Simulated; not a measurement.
## SiRh (Pm-3m): Grüneisen parameters

Does SiRh (Pm-3m) expand much on heating, by its phonons?

Main program and level: unnamed code; DFT PBEsol, scalar-relativistic, plane waves, PAW; PAW set soft_1.

## Step 1: Set-up

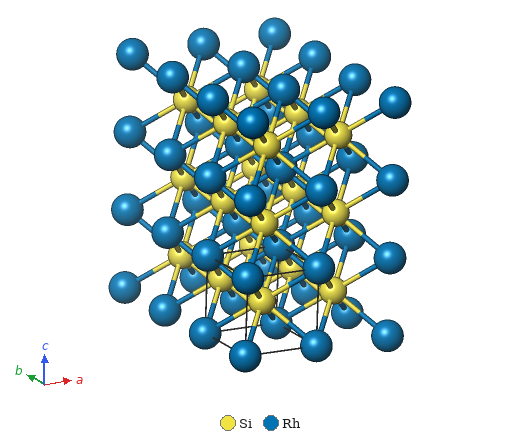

The cell as given, slightly off an axis (silicon yellow, rhodium blue). 2×3×3 cells are drawn. Some periodic images of atoms are drawn too.

Coordinates:

```cif
data_structure
_symmetry_space_group_name_H-M 'P 1'
_symmetry_Int_Tables_number 1
_cell_length_a 2.9473
_cell_length_b 2.9473
_cell_length_c 2.9473
_cell_angle_alpha 90.000
_cell_angle_beta 90.000
_cell_angle_gamma 90.000
_cell_volume 25.60
loop_
_atom_site_label
_atom_site_type_symbol
_atom_site_fract_x
_atom_site_fract_y
_atom_site_fract_z
_atom_site_occupancy
Si1 Si 0.50000 0.50000 0.50000 1
Rh2 Rh 0.00000 0.00000 0.00000 1
```

## Step 2: Phonons on a q mesh

The cell comes from relaxations at this level that are not shown. Stability and thermal properties need the whole zone. Linear response on a 4×4×4 q mesh gives force constants as far as a supercell of that size would.

Input file input.yaml:

```yaml
crystal:
  lattice:
    - [2.9472507572, 0.0, 0.0]
    - [0.0, 2.9472507572, 0.0]
    - [0.0, 0.0, 2.9472507572]
  atoms:
    - { symbol: Si, position: [0.5, 0.5, 0.5] }
    - { symbol: Rh, position: [0.0, 0.0, 0.0] }
kpoints:
  mp_grid: { grid: [16, 16, 16] }
hamiltonian:
  xc: pbesol
  pseudopotentials: { kind: paw, paw: { folder: soft_1 }, xc_functional: pbe }
scf:
  occupations: { method: methfessel_paxton, width: 0.2 }
output:
  eigenvalues: true
phonons:
  method: dfpt
  qmesh: [4, 4, 4]
  temperatures: { t_max: 1000, t_step: 50 }
  qpath:
    path:
      - [[0.0, 0.0, 0.0], [0.0, 0.5, 0.0], [0.5, 0.5, 0.0], [0.0, 0.0, 0.0], [0.5, 0.5, 0.5], [0.0, 0.5, 0.0]]
      - [[0.5, 0.5, 0.5], [0.5, 0.5, 0.0]]
    npoints: 10
```

Started as:

```
dft run input.yaml --threads 4 --pin off --max-ram 10240MiB --backend cpu --events-out ev --progress --plain --runs-dir out
```

Numbers of over 12 decimals in the logs are rounded to 6 here.

Log:

```text
Engine: dft, aarch64-unknown-linux-gnu
Pseudopotentials: kind: paw
Pseudopotential: Si, paw, valence charge 4, recommended cutoff 420 eV (normal), soft_1/Si.paw
Pseudopotential: Rh, paw, valence charge 17, recommended cutoff 420 eV (normal), soft_1/Rh.paw
Functional definition: PBEsol
  exchange = pbesol_x
  correlation = pbesol_c
Crystal: 2 atoms, lattice volume = 25.601 Å³
Basis set: ecut = 420 eV, 485 PW (Γ), exchange–correlation on 40×40×40 points (8 copies of the dense FFT grid, shifted against one another)
Bands: 15, of which v1, the nominal top of the filled ones, is band 11 counted from 1 (10 counted from 0)
Symmetry: 48 space group operations
k-points: 165 of 4096
Non-local potential: Si, projectors of the file, l = 0: 2, l = 1: 2, l = 2: 1
Non-local potential: Rh, projectors of the file, l = 0: 3, l = 1: 2, l = 2: 2, l = 3: 1
PAW form: soft (Blöchl's): semilocal exchange-correlation on the pseudo side does not see the compensation charge
PAW frozen core: Si, regenerated for the run's functional, and the local potential with it (the file was generated under x = pbe(κ = 0.804, μ = 0.219515), c = pbe(β = 0.066725))
PAW frozen core: Rh, regenerated for the run's functional, and the local potential with it (the file was generated under x = pbe(κ = 0.804, μ = 0.219515), c = pbe(β = 0.066725))
PAW one-centre angular grid: Si, 110 points (default); XC on 64 Gauss nodes
PAW one-centre angular grid: Rh, 590 points (default); XC on 64 Gauss nodes
Initial density: superposition of atomic densities (chi_scale 0.1, normalization cell, long waves kept (reshape's long-wave potential 0.00 eV rms))
Initial wavefunctions: pseudopotential atomic-orbital guess
Functional: x = pbesol(κ = 0.804, μ = 0.123457), c = pbesol(β = 0.046)
SCF iter   1: F=—  HF=-6962.338313 eV  |F-HF|=—  |Δ(HF+E_count)|=         —  Δρ=1.16e-1  dr2=4.27e0  ethr=3.10e-3  ⟨swp⟩=4.6  Hψ=12500  notcnv=0
preconditioner: auto → none  [metal: Δε(μ)=0.005 eV  Ē_g=9.705 eV  σ=0.200 eV  W_gap=0.02  n_scr=6 (ndim 8)  ℏωp=26.5 eV  f_vac=0.000  D(μ)=3.04/eV (n_scr^D=32)  sad-step TF]
SCF iter   2: F=—  HF=-6961.817326 eV  |F-HF|=—  |Δ(HF+E_count)|=   5.21e-1  S|Δr|=    0.00e0  Δρ=6.88e-2  dr2=1.57e0  ethr=3.10e-3  ⟨swp⟩=2.8  Hψ=5075  notcnv=0  defer=11
SCF iter   3: F=—  HF=-6961.517663 eV  |F-HF|=—  |Δ(HF+E_count)|=   3.00e-1  S|Δr|=    0.00e0  Δρ=7.64e-3  dr2=2.31e-2  ethr=3.10e-3  ⟨swp⟩=2.0  Hψ=3922  notcnv=0  defer=11
SCF iter   4: F=—  HF=-6961.514216 eV  |F-HF|=—  |Δ(HF+E_count)|=   3.45e-3  S|Δr|=    0.00e0  Δρ=1.14e-3  dr2=3.72e-4  ethr=1.10e-4  ⟨swp⟩=1.0  Hψ=3792  notcnv=0  defer=11
SCF iter   5: F=—  HF=-6961.514160 eV  |F-HF|=—  |Δ(HF+E_count)|=   5.56e-5  S|Δr|=    0.00e0  Δρ=2.59e-4  dr2=1.39e-5  ethr=1.77e-6  ⟨swp⟩=1.1  Hψ=2495  notcnv=0  defer=11
SCF iter   6: F=—  HF=-6961.514159 eV  |F-HF|=—  |Δ(HF+E_count)|=   1.52e-6  S|Δr|=    0.00e0  Δρ=8.93e-6  dr2=1.09e-8  ethr=6.62e-8  ⟨swp⟩=2.2  Hψ=3035  notcnv=0  defer=11
SCF iter   7: F=—  HF=-6961.514158 eV  |F-HF|=—  |Δ(HF+E_count)|=   3.18e-7  S|Δr|=    0.00e0  Δρ=1.18e-6  dr2=1.80e-10  ethr=5.19e-11  ⟨swp⟩=2.0  Hψ=4236  notcnv=0  defer=11
SCF iter   8: F=-6961.514158 eV  HF=-6961.514158 eV  |F-HF|=3.64e-12  |Δ(HF+E_count)|=  5.46e-11  S|Δr|=    0.00e0  Δρ=1.16e-7  dr2=1.73e-12  ethr=1.00e-12  ⟨swp⟩=5.6  Hψ=9935  notcnv=0
SCF 1 converged in 8 iterations: F = -6961.514158 eV  dr2 = 1.73e-12
  greatest PAW one-centre occupation: 0.999 electrons in one spin orbital (limit 2), on the Rh atom at site 1 (counted from 0), in its partial waves of l = 0
phonons: the bands overlap, so this run is a metal and interpolates without the dipole-dipole term. If the crystal is really an insulator or semiconductor, its LO-TO splitting is missing
NSCF: frozen V_eff on 165 k-points
NSCF: frozen V_eff on 405 k-points
DFPT response loops at q = (0, 0, 0) (fractional): preconditioner auto → Kerker (q_TF=auto, 2.640 Å⁻¹) (partly filled bands, converged f_vac=0.000); β = 1.00, the filter's whole step (`scf.mixing.beta` (0.50) is not read by the response loops under this deck's `scf.mixing.preconditioner`; to damp them name `kerker` or `kerker_dos`, under which they read `scf.mixing.beta`, and type it under 1.00, their step now; both keys bind the ground state too); Broyden in place of MSR1
NSCF: frozen V_eff on 2592 k-points
DFPT response loops at q = (0, 0, 0.25) (fractional): mixed as the last ones told, above
NSCF: frozen V_eff on 1458 k-points
DFPT response loops at q = (0, 0, -0.5) (fractional): mixed as the last ones told, above
NSCF: frozen V_eff on 4608 k-points
DFPT response loops at q = (0, 0.25, 0.25) (fractional): mixed as the last ones told, above
NSCF: frozen V_eff on 2592 k-points
DFPT response loops at q = (0, 0.25, -0.5) (fractional): mixed as the last ones told, above
NSCF: frozen V_eff on 1458 k-points
DFPT response loops at q = (0, -0.5, -0.5) (fractional): mixed as the last ones told, above
NSCF: frozen V_eff on 4352 k-points
DFPT response loops at q = (0.25, 0.25, 0.25) (fractional): mixed as the last ones told, above
NSCF: frozen V_eff on 4608 k-points
DFPT response loops at q = (0.25, 0.25, -0.5) (fractional): mixed as the last ones told, above
NSCF: frozen V_eff on 2592 k-points
DFPT response loops at q = (0.25, -0.5, -0.5) (fractional): mixed as the last ones told, above
NSCF: frozen V_eff on 810 k-points
DFPT response loops at q = (-0.5, -0.5, -0.5) (fractional): mixed as the last ones told, above
SCF converged after 8 iterations
Stability not checked: this state was not tested for a lower state beside it, because cold or Methfessel-Paxton smearing, or corrected tetrahedra, fill the levels in a way that the test cannot read (fill_not_monotonic; see scf.lower_state_search)
Free energy (F): -6961.514158 eV
Harris-Foulkes:  -6961.514158 eV  (|F-HF|=3.64e-12)
Internal energy: -6961.510690 eV  (E = F + TS)
E sigma→0 (E₀):  -6961.513291 eV
Entropy (-TS):   -0.003468 eV (-1.734 meV/atom)
Fermi energy:    18.749871 eV
--- Per-component energies (eV) ---
  E_band       = -106.968912
  E_kinetic    = 584.317555
  E_local      = -1963.781758  (includes V_loc(G=0)·N_el)
  E_nonlocal   = 323.096897
  E_hartree    = 772.786603
  E_xc         = -259.148151
  E_vxc        = -303.977921  (∫ρ·V_xc dr)
  E_paw        = -4038.637824  (= ΣΔE_a)
  E_vpaw       = -292.196879  (= ΣTr[D̂ρ^β])
  E_aug_tail   = -0.000018  (compensation charges beyond the density's cutoff)
  E_ewald      = -2380.451755
  E_core_change = 0.307761  (= ΣΔE_core)
  E_smearing   = -0.003468  (= −TS)
  E_closure    = 0.000000  (closes the sum)
  Σ components = -6961.514158   (vs F -6961.514158, Δ=0.00e0)
--- Band table (eV; the first three rows and the last of 165) ---
  k-point 0: bands = [... 7 lower, 16.7864, 16.7864, 16.7864, 21.0005, 21.0005, 21.0005, 27.3440, 27.3440]
  k-point 1: bands = [... 7 lower, 16.6671, 16.6671, 16.7958, 20.6709, 21.1773, 21.1773, 27.2044, 27.5867]
  k-point 2: bands = [... 7 lower, 16.3658, 16.3658, 16.8230, 19.9262, 21.6525, 21.6525, 26.8207, 27.9554]
  k-point 164: bands = [... 7 lower, 15.2856, 18.2197, 18.2197, 20.9382, 20.9382, 20.9382, 23.7370, 23.7370]
--- Phonons (Γ-DFPT): 2 representative perturbations + reference (Σ response iterations 7) ---
  ASR residual: 5.183e-5 → 0.000e0 eV/Å²; symmetrization residual: 8.425e-7 eV/Å²
  ASR residual per site (eV/Å²): 5.18e-5 1.12e-5
  Γ frequencies (cm⁻¹): 0.00 0.00 0.00 195.30 195.30 195.30
--- Phonons (arbitrary-q DFPT): 10 irreducible q on the 4×4×4 mesh ---
  q = [0.0000, 0.0000, 0.0000] (star 1, of the zone-centre solve; hermiticity 5.44e-7, symmetrization 1.01e-12): -0.00 -0.00 0.00 195.30 195.30 195.30
  q = [0.0000, 0.0000, 0.2500] (star 6, 4 solved perturbations in 4032 linear systems a pass and spin channel, the states on 1296 of 4096 k-point pairs; hermiticity 1.49e-6, symmetrization 2.39e-13): -10.83 61.20 61.20 217.20 217.20 267.78
  q = [0.0000, 0.0000, -0.5000] (star 3, 4 solved perturbations in 2268 linear systems a pass and spin channel, the states on 729 of 4096 k-point pairs; hermiticity 1.14e-8, symmetrization 5.72e-9): 58.17 58.17 111.51 243.53 243.53 355.00
  q = [0.0000, 0.2500, 0.2500] (star 12, 4 solved perturbations in 7056 linear systems a pass and spin channel, the states on 2304 of 4096 k-point pairs; hermiticity 1.63e-6, symmetrization 1.15e-13): -91.08 11.39 76.18 213.78 228.59 298.71
  q = [0.0000, 0.2500, -0.5000] (star 12, 6 solved perturbations on 1296 of 4096 k-point pairs; hermiticity 9.92e-7, symmetrization 2.79e-7): -39.99 70.63 116.91 212.94 251.55 306.65
  q = [0.0000, -0.5000, -0.5000] (star 3, 4 solved perturbations in 2268 linear systems a pass and spin channel, the states on 729 of 4096 k-point pairs; hermiticity 2.45e-6, symmetrization 6.67e-12): 79.19 79.19 82.68 183.51 244.66 244.66
  q = [0.2500, 0.2500, 0.2500] (star 8, 2 solved perturbations on 2176 of 4096 k-point pairs; hermiticity 6.47e-7, symmetrization 8.63e-13): -117.05 -117.05 7.76 242.68 242.68 270.50
  q = [0.2500, 0.2500, -0.5000] (star 12, 4 solved perturbations in 7056 linear systems a pass and spin channel, the states on 2304 of 4096 k-point pairs; hermiticity 6.73e-7, symmetrization 3.46e-8): -86.77 69.89 123.35 222.57 261.30 288.00
  q = [0.2500, -0.5000, -0.5000] (star 6, 4 solved perturbations in 4032 linear systems a pass and spin channel, the states on 1296 of 4096 k-point pairs; hermiticity 7.30e-7, symmetrization 6.74e-10): 65.69 93.64 93.64 235.48 266.39 266.39
  q = [-0.5000, -0.5000, -0.5000] (star 1, 2 solved perturbations on 405 of 4096 k-point pairs; hermiticity 4.58e-10, symmetrization 2.29e-10): 115.06 115.06 115.06 284.94 284.94 284.94
  sum rule: each row above includes the acoustic sum rule's correction from the zone centre's row sums; it moved no ω² by more than (0.71 cm⁻¹)²
  mesh force constants: q→R imaginary residual 2.04e-18; ASR residual 5.183e-5 → 0.000e0 eV/Å²; symmetrization residual 5.329e-15 eV/Å²
  interpolated dispersion: 62 rows × 6 modes
  density of states and harmonic sums: on the 24×24×24 q-mesh, interpolated from the force constants of a 4×4×4 supercell (no non-analytic term)
  largest difference from the sums on the solved wave vectors: F 3.58e-2 eV, S 4.20e-5 and C_V 6.19e-6 eV/K
  zero-point energy: 0.055763 eV/cell   skipped modes (ω ≤ 0): 427, of them read as no rigid motion or as one in doubt: 424 (1.025e0 modes/cell left out, lowest -117.13 cm⁻¹)   left out of the sums: 1.71e-1 of the cell's modes: C_V's classical limit lies that fraction below 3 k_B per atom; for a crystal, a wire or a layer, F and S can be off by more, and a phonons.interpolated_qmesh denser along its periods is the remedy for the sampling
```

It took 5.2 min on 4 threads of Arm Neoverse V1, shared host; peak memory 2.2 GiB; 20 min of CPU time.

This step gave:

```yaml
volume_per_atom: 12.80 Å³
gap_on_the_k_mesh: 0 eV
sum_rule_residual_before_enforcement: 5.18e-5 eV/Å²
lowest_frequency_on_the_path: -117.0 cm⁻¹
point_group: m-3m
highest_frequency_on_the_path_or_at_a_solved_wavevector: 355 cm⁻¹
highest_optical_mode_at_the_zone_centre_no_lo_to_term: 195.3 cm⁻¹
lowest_optical_zone_centre_mode: 195.3 cm⁻¹
lowest_mode_on_the_q_mesh_acoustic_modes_at_gamma_apart: -117.0 cm⁻¹
```

Frequencies (cm⁻¹) solved at each irreducible wavevector; negative means imaginary. Frequencies by wavevector, by row:

```tsv
q in reciprocal lattice units	star	mode 1	mode 2	mode 3	mode 4	mode 5	mode 6
0 0 0	1	0	0	0	195.3	195.3	195.3
0 0 0.25	6	-10.8	61.2	61.2	217.2	217.2	267.8
0 0 -0.5	3	58.2	58.2	111.5	243.5	243.5	355
0 0.25 0.25	12	-91.1	11.4	76.2	213.8	228.6	298.7
0 0.25 -0.5	12	-40	70.6	116.9	212.9	251.6	306.6
0 -0.5 -0.5	3	79.2	79.2	82.7	183.5	244.7	244.7
0.25 0.25 0.25	8	-117	-117	7.8	242.7	242.7	270.5
0.25 0.25 -0.5	12	-86.8	69.9	123.3	222.6	261.3	288
0.25 -0.5 -0.5	6	65.7	93.6	93.6	235.5	266.4	266.4
-0.5 -0.5 -0.5	1	115.1	115.1	115.1	284.9	284.9	284.9
```

Symmetry leaves 10 wavevectors to solve. The lowest mode among them, the acoustic zeros apart, lies at q = (0.25, 0.25, 0.25) and is imaginary, 117.0i cm⁻¹, so the energy falls along it.

## Step 3: Relaxing at another volume, volume ratio 0.97

The volume is scaled by 0.97 and held; symmetry leaves nothing to relax, so this is a single point. The modes can then be followed against volume.

input.yaml, the sections that differ from step 2:

```yaml
crystal:
  lattice:
    - [2.917478512, 0.0, 0.0]
    - [0.0, 2.917478512, 0.0]
    - [0.0, 0.0, 2.917478512]
  atoms:
    - { symbol: Si, position: [0.5, 0.5, 0.5] }
    - { symbol: Rh, position: [0.0, 0.0, 0.0] }
output:
  forces: true
  stress: true
  eigenvalues: true
# kpoints, hamiltonian, scf: as in step 2
# phonons: removed
```

Log:

```text
[...]
Crystal: 2 atoms, lattice volume = 24.833 Å³
Basis set: ecut = 420 eV, 461 PW (Γ), exchange–correlation on 40×40×40 points (8 copies of the dense FFT grid, shifted against one another)
Bands: 15, of which v1, the nominal top of the filled ones, is band 11 counted from 1 (10 counted from 0)
Symmetry: 48 space group operations
[...]
k-points: 165 of 4096
[...]
--- Band table (eV; the first three rows and the last of 165) ---
  k-point 0: bands = [... 7 lower, 17.4321, 17.4321, 17.4321, 21.7584, 21.7584, 21.7584, 28.1455, 28.1455]
  k-point 1: bands = [... 7 lower, 17.3074, 17.3074, 17.4421, 21.4276, 21.9413, 21.9413, 27.9950, 28.3991]
  k-point 2: bands = [... 7 lower, 16.9926, 16.9926, 17.4708, 20.6782, 22.4322, 22.4322, 27.5828, 28.8219]
  k-point 164: bands = [... 7 lower, 16.0836, 18.9396, 18.9396, 21.6299, 21.6299, 21.6299, 24.6446, 24.6446]
[key lines of the parts left out:]
SCF converged after 7 iterations
Free energy (F): -6961.496215 eV
Fermi energy:    19.491621 eV
P = ⅓ Tr σ = 7.7094 GPa (77.094 kbar)
```

The job ended after 1.1 s (4 threads; peak memory 0.34 GiB).

This step gave:

| Property | Result |
| --- | --- |
| pressure | 7.709 GPa |
| volume per atom | 12.42 Å³ |

The run ends at a pressure of 7.71 GPa.

## Step 4: Phonons at the other volume, volume ratio 0.97

The phonons are repeated at this volume on the same k and q meshes.

input.yaml, the sections that differ from step 3:

```yaml
output:
  eigenvalues: true
phonons:
  method: dfpt
  qmesh: [4, 4, 4]
  temperatures: { t_max: 1000, t_step: 50 }
  qpath:
    path:
      - [[0.0, 0.0, 0.0], [0.0, 0.5, 0.0], [0.5, 0.5, 0.0], [0.0, 0.0, 0.0], [0.5, 0.5, 0.5], [0.0, 0.5, 0.0]]
      - [[0.5, 0.5, 0.5], [0.5, 0.5, 0.0]]
    npoints: 10
# crystal, kpoints, hamiltonian, scf: as in step 3
```

Log:

```text
[...]
Crystal: 2 atoms, lattice volume = 24.833 Å³
Basis set: ecut = 420 eV, 461 PW (Γ), exchange–correlation on 40×40×40 points (8 copies of the dense FFT grid, shifted against one another)
Bands: 15, of which v1, the nominal top of the filled ones, is band 11 counted from 1 (10 counted from 0)
Symmetry: 48 space group operations
k-points: 165 of 4096
[...]
SCF iter   1: F=—  HF=-6962.322931 eV  |F-HF|=—  |Δ(HF+E_count)|=         —  Δρ=1.18e-1  dr2=4.19e0  ethr=3.10e-3  ⟨swp⟩=4.6  Hψ=12332  notcnv=0
[...]
SCF iter   8: F=-6961.496215 eV  HF=-6961.496215 eV  |F-HF|=1.82e-12  |Δ(HF+E_count)|=  4.00e-11  S|Δr|=    0.00e0  Δρ=8.43e-8  dr2=1.26e-12  ethr=1.00e-12  ⟨swp⟩=5.8  Hψ=10411  notcnv=0
SCF 1 converged in 8 iterations: F = -6961.496215 eV  dr2 = 1.26e-12
[...]
NSCF: frozen V_eff on 165 k-points
[...]
SCF converged after 8 iterations
[...]
Free energy (F): -6961.496215 eV
[...]
Internal energy: -6961.493475 eV  (E = F + TS)
E sigma→0 (E₀):  -6961.495530 eV
Entropy (-TS):   -0.002740 eV (-1.370 meV/atom)
Fermi energy:    19.491624 eV
[...]
--- Band table (eV; the first three rows and the last of 165) ---
  k-point 0: bands = [... 7 lower, 17.4322, 17.4322, 17.4322, 21.7584, 21.7584, 21.7584, 28.1455, 28.1455]
  k-point 1: bands = [... 7 lower, 17.3074, 17.3074, 17.4421, 21.4276, 21.9413, 21.9413, 27.9950, 28.3991]
  k-point 2: bands = [... 7 lower, 16.9926, 16.9926, 17.4708, 20.6782, 22.4322, 22.4322, 27.5828, 28.8219]
  k-point 164: bands = [... 7 lower, 16.0836, 18.9396, 18.9396, 21.6299, 21.6299, 21.6299, 24.6446, 24.6446]
[...]
ASR residual: 1.120e-4 → 0.000e0 eV/Å²; symmetrization residual: 7.753e-7 eV/Å²
  ASR residual per site (eV/Å²): 3.00e-5 1.12e-4
  Γ frequencies (cm⁻¹): 0.00 0.00 0.00 220.38 220.38 220.38
--- Phonons (arbitrary-q DFPT): 10 irreducible q on the 4×4×4 mesh ---
[...]
interpolated dispersion: 62 rows × 6 modes
[...]
```

Wall time 5.1 min (4 threads); peak memory 2.1 GiB; 20 min of CPU time.

Numbers from this step:

- sum-rule residual before enforcement: 1.12e-4 eV/Å²
- highest frequency on the path or at a solved wavevector: 376.2 cm⁻¹
- highest optical mode at the zone centre (no LO-TO term): 220.4 cm⁻¹
- lowest optical zone-centre mode: 220.4 cm⁻¹

Frequencies (cm⁻¹) solved at each irreducible wavevector; negative means imaginary. Frequencies by wavevector, by row:

```tsv
q in reciprocal lattice units	star	mode 1	mode 2	mode 3	mode 4	mode 5	mode 6
0 0 0	1	0	0	0	220.4	220.4	220.4
0 0 0.25	6	42.2	69.5	69.5	239.2	239.2	289.8
0 0 -0.5	3	70.5	70.5	127.3	263.2	263.2	376.2
0 0.25 0.25	12	-93.8	46.2	85.8	235.1	254	318.4
0 0.25 -0.5	12	-26.5	82.4	125.2	233.7	274.8	329.3
0 -0.5 -0.5	3	79.8	79.8	92.9	206.2	272.8	272.8
0.25 0.25 0.25	8	-117	-117	33.2	263.7	263.7	292.6
0.25 0.25 -0.5	12	-78.9	78.6	131	247.2	280.9	310.7
0.25 -0.5 -0.5	6	82.5	102.9	102.9	256.1	289	289
-0.5 -0.5 -0.5	1	129.9	129.9	129.9	304.4	304.4	304.4
```

The highest optical mode at the zone centre (no LO-TO term) is 220.4 cm⁻¹, +25.1 cm⁻¹ against the base run.

[end of part 1 of 2]

[Logs are printed without paths, hosts, clocks, repeated set-up lines and the standing remarks that a program may print on its own settings, such as how far it seeks lower states.]

[Hosts, paths, dates, database ids (printed as entryN), source tags and the programs' standing remarks are cut or masked in the printed files.]
